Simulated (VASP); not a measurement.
**Single-point calculation of PtTe₂**

The run: single-point calculation of PtTe₂ (slab, 3 atoms in the cell). Method and program: Kohn-Sham DFT of a periodic cell, PBE, VASP PAW PBE potentials, recommended, no spin polarisation (VASP 6.6.1).

The structure derives from an entry of the Crystallography Open Database. It belongs to a series of runs on one base structure; here: grid = ENCUT=460 k=8x8x1 vacuum=18 LDIPOL=True ISMEAR=0 SIGMA=0.05 EDIFF=1e-07.

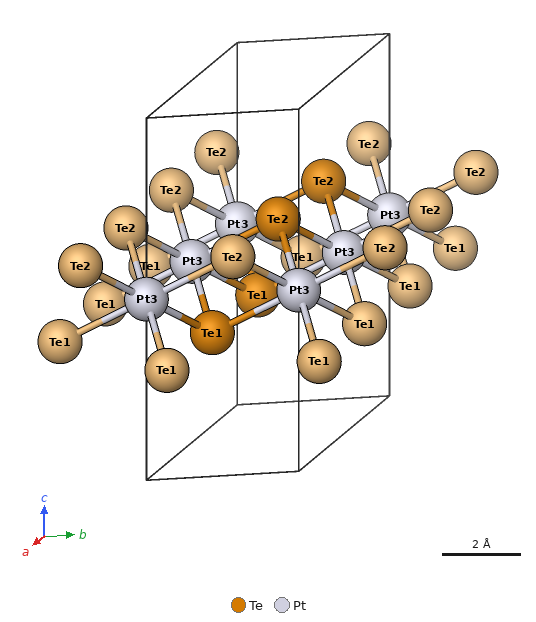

**Figure 1.** The input geometry (ball-and-stick view of the 2 × 1 repeat of the cell, with the vacuum cut short, seen slightly off an axis; neighbours outside the cell are drawn fainter; atoms are numbered from 1 in the order of the input). Near neighbours in the crystal (not all of them lie inside the picture): Te has 3 Pt at 2.66 Å; Pt has 6 Te at 2.66 Å.

INCAR
```
PREC = Accurate
ENCUT = 460
EDIFF = 1E-7
ISMEAR = 0
SIGMA = 0.05
LREAL = False
LASPH = True
NELM = 120
ALGO = Normal
ISIF = 2
LWAVE = False
LCHARG = False
LDIPOL = True
IDIPOL = 3
DIPOL = 0.5 0.5 0.500
GGA = PE
NBANDS = 22
LVHAR = True
LVACPOTAV = True
```

KPOINTS
```
Automatic mesh
0
Gamma
  8 8 1
```

POSCAR
```
Te2Pt
1.0
    4.0100000000      0.0000000000      0.0000000000
   -2.0050000000      3.4727618700      0.0000000000
    0.0000000000      0.0000000000     20.6005000000
Te Pt
2 1
Direct
    0.6666666667      0.3333333333      0.4368825999
    0.3333333333      0.6666666667      0.5631174001
    0.0000000000      0.0000000000      0.5000000000
```

Run as:
```bash
cat potpaw_PBE.64/Te/POTCAR potpaw_PBE.64/Pt/POTCAR > POTCAR
mpirun -np 1 vasp_std > vasp.out
```

OSZICAR
```
N       E                     dE             d eps       ncg     rms          rms(c)
DAV:   1     0.139868995614E+03    0.13987E+03   -0.64749E+03   440   0.651E+02
DAV:   2    -0.159671732834E+01   -0.14147E+03   -0.13042E+03   590   0.129E+02
DAV:   3    -0.136122857658E+02   -0.12016E+02   -0.11916E+02   578   0.439E+01
DAV:   4    -0.138832169894E+02   -0.27093E+00   -0.27084E+00   594   0.701E+00
DAV:   5    -0.138872263892E+02   -0.40094E-02   -0.40093E-02   682   0.899E-01    0.127E+01
DAV:   6    -0.135293174569E+02    0.35791E+00   -0.23650E+00   494   0.108E+01    0.807E+00
DAV:   7    -0.134553799722E+02    0.73937E-01   -0.82588E-01   476   0.693E+00    0.302E+00
DAV:   8    -0.133898946976E+02    0.65485E-01   -0.12272E-01   524   0.276E+00    0.652E-01
DAV:   9    -0.133884639597E+02    0.14307E-02   -0.31369E-02   530   0.105E+00    0.277E-01
DAV:  10    -0.133885808726E+02   -0.11691E-03   -0.12593E-03   554   0.197E-01    0.286E-01
DAV:  11    -0.133886516897E+02   -0.70817E-04   -0.13088E-04   550   0.533E-02    0.113E-01
DAV:  12    -0.133885655293E+02    0.86160E-04   -0.20141E-04   512   0.105E-01    0.485E-02
DAV:  13    -0.133886013779E+02   -0.35849E-04   -0.51903E-05   506   0.350E-02    0.390E-02
DAV:  14    -0.133886242318E+02   -0.22854E-04   -0.25565E-06   520   0.793E-03    0.364E-02
DAV:  15    -0.133886507145E+02   -0.26483E-04   -0.27955E-06   482   0.719E-03    0.194E-02
DAV:  16    -0.133886728045E+02   -0.22090E-04   -0.22971E-06   528   0.556E-03    0.830E-03
DAV:  17    -0.133886802189E+02   -0.74144E-05   -0.10958E-06   496   0.534E-03    0.108E-02
DAV:  18    -0.133886832376E+02   -0.30187E-05   -0.16005E-07   498   0.228E-03    0.447E-03
DAV:  19    -0.133886858018E+02   -0.25642E-05   -0.81927E-08   406   0.101E-03    0.169E-03
DAV:  20    -0.133886862590E+02   -0.45720E-06   -0.24873E-08   394   0.105E-03    0.717E-04
DAV:  21    -0.133886867592E+02   -0.50026E-06   -0.39018E-08   398   0.997E-04    0.657E-04
DAV:  22    -0.133886868409E+02   -0.81634E-07   -0.21522E-09   474   0.269E-04
   1 F= -.13388687E+02 E0= -.13388687E+02  d E =-.371078E-12
```

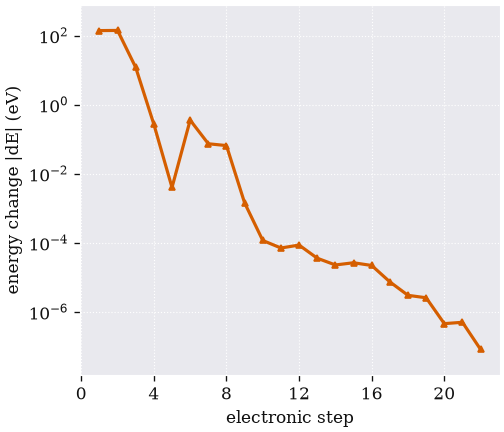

**Figure 2.** Convergence of the self-consistent field: energy change |dE| against the electronic step. It takes 22 electronic steps. The density is held fixed in the first few steps, and dE rises again when its update begins.

Parts of OUTCAR
```
PREC = Accurate
   ENCUT = 460
   EDIFF = 1E-7
   ISMEAR = 0
   LREAL = False
   LASPH = True
   NELM = 120
   ISIF = 2
   GGA = PE

 Found     10 irreducible k-points:

 Following reciprocal coordinates:
            Coordinates               Weight
  0.000000  0.000000  0.000000      1.000000
  0.125000  0.000000  0.000000      6.000000
  0.250000  0.000000  0.000000      6.000000
  0.375000  0.000000  0.000000      6.000000
  0.500000  0.000000  0.000000      3.000000
  0.125000  0.125000  0.000000      6.000000
   k-points           NKPTS =     10   k-points in BZ     NKDIM =     10   number of bands    NBANDS=     22
   number of dos      NEDOS =    301   number of ions     NIONS =      3
   total plane-waves  NPLWV = 112896
   dimension x,y,z NGX =    28 NGY =   28 NGZ =  144
   dimension x,y,z NGXF=    56 NGYF=   56 NGZF=  288
   ions per type =               2   1
   NGX,Y,Z   is equivalent  to a cutoff of  11.61, 11.61, 11.62 a.u.
   NGXF,Y,Z  is equivalent  to a cutoff of  23.22, 23.22, 23.24 a.u.
 SYSTEM =  unknown system
   PREC   = accura    normal or accurate (medium, high low for compatibility)
   ISTART =      0    job   : 0-new  1-cont  2-samecut
   ICHARG =      2    charge: 1-file 2-atom 10-const
   ISPIN  =      1    spin polarized calculation?
   LNONCOLLINEAR =      F non collinear calculations
   LSORBIT =      F    spin-orbit coupling
   LASPH  =      T    aspherical Exc in radial PAW
   ENCUT  =  460.0 eV  33.81 Ry    5.81 a.u.   7.01  7.01 36.03*2*pi/ulx,y,z
   NELM   =    120;   NELMIN=  2; NELMDL= -5     # of ELM steps
   EDIFF  = 0.1E-06   stopping-criterion for ELM
   LREAL  =      F    real-space projection
   EDIFFG = 0.1E-05   stopping-criterion for IOM
   NSW    =      0    number of steps for IOM
   IBRION =     -1    ionic relax: 0-MD 1-quasi-New 2-CG
   NFREE  =      0    steps in history (QN), initial steepest desc. (CG)
   ISIF   =      2    stress and relaxation
   ISYM   =      2    0-nonsym 1-usesym 2-fastsym
   POTIM  = 0.5000    time-step for ionic-motion
   TEBEG  =    0.0;   TEEND  =   0.0 temperature during run
   PSTRESS=    0.0 pullay stress
   NELECT =      22.0000    total number of electrons
   NUPDOWN=      -1.0000    fix difference up-down
   EMIN   =  10.00;   EMAX   =-10.00  energy-range for DOS
   EFERMI =   0.00;   METHOD = LEGACY
   ISMEAR =     0;   SIGMA  =   0.05  broadening in eV -4-tet -1-fermi 0-gaus
   EFERMI_NEDOS =   21; number of points for ismear=-14 and -15
   IALGO  =     38    algorithm
   IMIX   =      4    mixing-type and parameters
     AMIX     =   0.40;   BMIX     =  1.00
     AMIX_MAG =   1.60;   BMIX_MAG =  1.00
  volume/ion in A,a.u.               =      95.63       645.32
  Fermi-wavevector in a.u.,A,eV,Ry     =   0.695531  1.314364  6.582006  0.483764
  Thomas-Fermi vector in A             =   1.778330
   LORBIT       =      0    0 simple, 1 ext, 2 COOP (PROOUT), +10 PAW based schemes
   GGA     = PE    functional components
   LHFCALC =     F    Hartree Fock is set to
   AEXX    =    0.0000 exact exchange contribution
   IVDW    =     0    specifies the selected vdW correction
   LEPSILON=     F    determine dielectric tensor
   LRPA    =     F    only Hartree local field effects (RPA)
 non-spin polarized calculation
 Gauss-broadening in eV      SIGMA  =   0.05
  energy-cutoff  :      460.00
  volume of cell :      286.88
 maximum number of plane-waves:      6459
 NGX is ok and might be reduce to    28
   NGX = 13   NGY = 13   NGZ = 73

 number of electron      21.9999999 magnetization

 dipolmoment           0.000000      0.000000      0.000000 electrons x Angstroem

 Free energy of the ion-electron system (eV)
  ---------------------------------------------------
  ext. energy  EPLUGINS =         0.00000000
  ---------------------------------------------------
  free energy    TOTEN  =       -13.38868684 eV

  energy without entropy =      -13.38868684  energy(sigma->0) =      -13.38868684

 E-fermi :  -1.2146     XC(G=0):  -3.3644     alpha+bet : -3.3724

 val. band max:       -1.4527212478   @ k =   0.1250   0.1250   0.0000
 cond. band min:      -0.6138985341   @ k =   0.2500   0.0000   0.0000
 fundamental gap:      0.8388227137
 Fermi energy:        -1.2145661332

 k-point     1 :       0.0000    0.0000    0.0000
  band No.  band energies     occupation
      1     -14.7137      2.00000
      2     -12.2601      2.00000
      3      -6.9816      2.00000
      4      -6.9816      2.00000
      5      -6.6418      2.00000
      6      -5.0044      2.00000
      7      -5.0044      2.00000
      8      -3.2403      2.00000
      9      -2.0153      2.00000
     10      -1.5626      2.00000
     11      -1.5626      2.00000
     12       1.0157      0.00000
     13       1.0157      0.00000
     14       2.4051      0.00000
     15       2.4431      0.00000
     16       3.2704      0.00000
     17       3.4498      0.00000
     18       4.3110      0.00000
     19       4.6441      0.00000
     20       4.6441      0.00000
     21       4.7216      0.00000
     22       5.9460      0.00000

 k-point     2 :       0.1250    0.0000    0.0000
  band No.  band energies     occupation
      1     -14.5378      2.00000
      2     -12.2836      2.00000
      3      -6.9891      2.00000
      4      -6.8862      2.00000
      5      -6.5071      2.00000
      6      -5.1565      2.00000
      7      -5.0866      2.00000
      8      -3.6116      2.00000
      9      -2.0595      2.00000
     10      -1.7517      2.00000
     11      -1.7147      2.00000
     12       0.0213      0.00000
     13       0.8042      0.00000
     14       2.8258      0.00000
     15       2.8881      0.00000
     16       3.3852      0.00000
     17       3.7452      0.00000
     18       4.1087      0.00000
     19       4.8218      0.00000
     20       5.2278      0.00000
     21       5.3136      0.00000
     22       6.3003      0.00000

 k-point     3 :       0.2500    0.0000    0.0000
  band No.  band energies     occupation
      1     -14.0464      2.00000
      2     -12.3589      2.00000
      3      -6.9698      2.00000
      4      -6.6544      2.00000
      5      -6.2470      2.00000
      6      -5.6762      2.00000
      7      -5.1978      2.00000
      8      -4.2539      2.00000
      9      -2.8278      2.00000
     10      -2.4075      2.00000
     11      -1.6724      2.00000
     12      -0.6139      0.00000
     13       0.6932      0.00000
     14       2.4217      0.00000
     15       3.4282      0.00000
     16       3.5557      0.00000
     17       4.3859      0.00000
     18       4.8901      0.00000
     19       4.9550      0.00000
     20       6.2200      0.00000
     21       6.3739      0.00000
     22       6.4663      0.00000

 k-point     4 :       0.3750    0.0000    0.0000
  band No.  band energies     occupation
      1     -13.3760      2.00000
      2     -12.5018      2.00000
      3      -7.4615      2.00000
      4      -6.4641      2.00000
      5      -6.2128      2.00000
      6      -5.5160      2.00000
      7      -5.0481      2.00000
      8      -4.4563      2.00000
      9      -3.7826      2.00000
     10      -3.3054      2.00000
     11      -2.5022      2.00000
     12       0.0533      0.00000
     13       0.7885      0.00000
     14       1.8836      0.00000
     15       3.8314      0.00000
     16       4.1833      0.00000
     17       4.5651      0.00000
     18       5.3728      0.00000
     19       5.6349      0.00000
     20       6.2305      0.00000
     21       6.5326      0.00000
     22       6.7522      0.00000

 k-point     5 :       0.5000    0.0000    0.0000
  band No.  band energies     occupation
      1     -12.8293      2.00000
      2     -12.7719      2.00000
      3      -7.9419      2.00000
      4      -6.4182      2.00000
      5      -5.7371      2.00000
      6      -5.5578      2.00000
      7      -4.7306      2.00000
      8      -4.6386      2.00000
      9      -4.0179      2.00000
     10      -3.8902      2.00000
     11      -2.9872      2.00000
     12       0.3659      0.00000
     13       0.8474      0.00000
     14       1.7986      0.00000
     15       3.5985      0.00000
     16       4.6608      0.00000
     17       5.0059      0.00000
     18       5.7783      0.00000
     19       5.8298      0.00000
     20       6.3886      0.00000
     21       6.5125      0.00000
     22       6.7278      0.00000

 k-point     6 :       0.1250    0.1250    0.0000
  band No.  band energies     occupation
      1     -14.2034      2.00000
      2     -12.3321      2.00000
      3      -6.9507      2.00000
      4      -6.7349      2.00000
      5      -6.2979      2.00000
      6      -5.3900      2.00000
      7      -5.3120      2.00000
      8      -4.1698      2.00000
      9      -2.5280      2.00000
     10      -2.3449      2.00000
     11      -1.4527      2.00000
     12      -0.2788      0.00000
     13       0.1017      0.00000
     14       3.3070      0.00000
     15       3.3173      0.00000
     16       3.4486      0.00000
     17       4.2254      0.00000
     18       4.2893      0.00000
     19       4.8632      0.00000
     20       5.8596      0.00000
     21       6.0502      0.00000
     22       6.3937      0.00000

 [... further k-points ...]

------------------------ aborting loop because EDIFF is reached ----------------------------------------

  FORCE on cell =-STRESS in cart. coord.  units (eV):
  Direction    XX          YY          ZZ          XY          YZ          ZX
  --------------------------------------------------------------------------------------
  -------------------------------------------------------------------------------------
  Total        2.5475358      2.5475358      2.8450516      0.0000000      0.0000000      0.0000000
  in kB       14.2276687     14.2276687     15.8892573      0.0000000      0.0000000      0.0000000
  external PRESSURE =      14.7815315 kB  Pullay stress =       0.0000000 kB

 VOLUME and BASIS-vectors are now :
 -----------------------------------------------------------------------------
  energy-cutoff  :      460.00
  volume of cell :      286.88
      direct lattice vectors                 reciprocal lattice vectors
     4.010000000  0.000000000  0.000000000     0.249376559  0.143977623  0.000000000
    -2.005000000  3.472761870  0.000000000     0.000000000  0.287955246  0.000000000
     0.000000000  0.000000000 20.600500000     0.000000000  0.000000000  0.048542511

 POSITION                                       TOTAL-FORCE (eV/Angst)
 -----------------------------------------------------------------------------------
      2.00500      1.15759      9.00000        -0.000000     -0.000000     -1.097247
     -0.00000      2.31517     11.60050         0.000000      0.000000      1.097247
      0.00000      0.00000     10.30025        -0.000000      0.000000      0.000000
 -----------------------------------------------------------------------------------
    total drift:                                0.000000     -0.000000      0.000000

  FREE ENERGIE OF THE ION-ELECTRON SYSTEM (eV)
  ---------------------------------------------------
  free  energy   TOTEN  =       -13.3886868409 eV

  energy  without entropy=      -13.3886868409  energy(sigma->0) =      -13.38868684

 vacuum level on the upper side and lower side of the slab         3.343         3.343
```

CONTCAR
```
Te2Pt
   1.00000000000000
     4.0099999999999998    0.0000000000000000    0.0000000000000000
    -2.0049999999999999    3.4727618699999998    0.0000000000000000
     0.0000000000000000    0.0000000000000000   20.6005000000000003
  Te              Pt
     2     1
Direct
     0.6666666667000030    0.3333333332999970    0.4368825999000023
     0.3333333332999970    0.6666666667000030    0.5631174000999977
     0.0000000000000000    0.0000000000000000    0.5000000000000000

  0.00000000E+00  0.00000000E+00  0.00000000E+00
  0.00000000E+00  0.00000000E+00  0.00000000E+00
  0.00000000E+00  0.00000000E+00  0.00000000E+00
```

Results in brief

| quantity | value |
| --- | --- |
| outcome | converged |
| electrons treated | 22 |
| free energy | −13.3887 eV |
| Fermi energy | −1.215 eV |
| gap on the k-point mesh | 0.84 eV |
| largest force (length of the vector) | 1.097 eV/Å |
| hardware | 1 thread of AMD EPYC (Zen 5), 450 GiB of memory available, shared host |
| wall time | 60 s |
| peak memory | 0.3 GiB |

Notes

Settings chosen away from the usual ones: grid = ENCUT=460 k=8x8x1 vacuum=18 LDIPOL=True ISMEAR=0 SIGMA=0.05 EDIFF=1e-07. The settings depart from the standard set-up of this series, which can bear on the numbers. Spin–orbit coupling is left out, which matters for Pt.
